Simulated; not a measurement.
# Monolayer HfS₃ as photoemission might map it

A single sheet of HfS₃, cut from the crystal (space group P2₁/m), with relaxed atoms (a = 5.134 Å and b = 3.599 Å in the plane). On the left, the states along lines of the zone; on the right, cuts at fixed wave vector, each scaled to its own maximum. Computed with LDA (a plane-wave cutoff of 420 eV and 6 × 8 × 1 k-points). Zero is the highest filled state on the path.

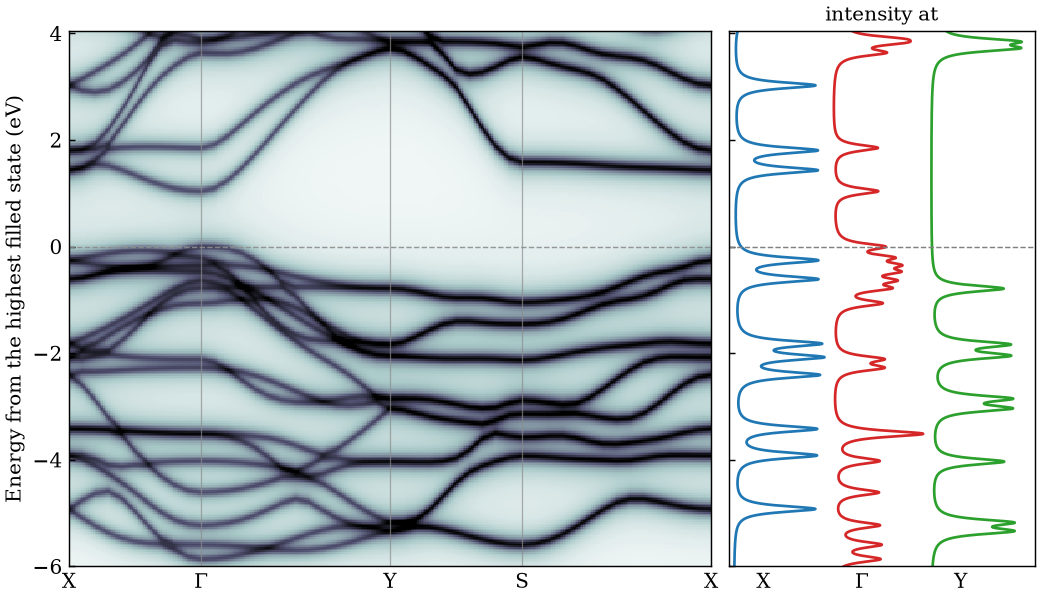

## Read from the plot

1. At which energies does the curve at X peak, counting down from zero?
2. Is this a metal or does it have a gap?

## Answers

1. At −0.26, −0.61 and −1.82 eV (and deeper ones).
2. The gap on the path is 1.04 eV and direct, at Γ.

For this picture levels are drawn 140 meV wide (full width at half height), and joined by number between the computed points, so a crossing can look like a narrow gap; dark means much weight. Intensities here are pure spectral weight; light polarisation and matrix elements would change them. Photoemission itself sees only the part below zero. Gaps from this functional are too small as a rule. The run has no spin–orbit coupling, which matters for Hf.

Cost of the run (SCF, states at listed k-points, fields at the nuclei and DOS, LDA, HfS3, 8 atoms, k-mesh 6×8×1, cutoff 420 eV): 13 s of wall time on 4 threads of Intel Xeon Gold 6455B (Sapphire Rapids), shared host.
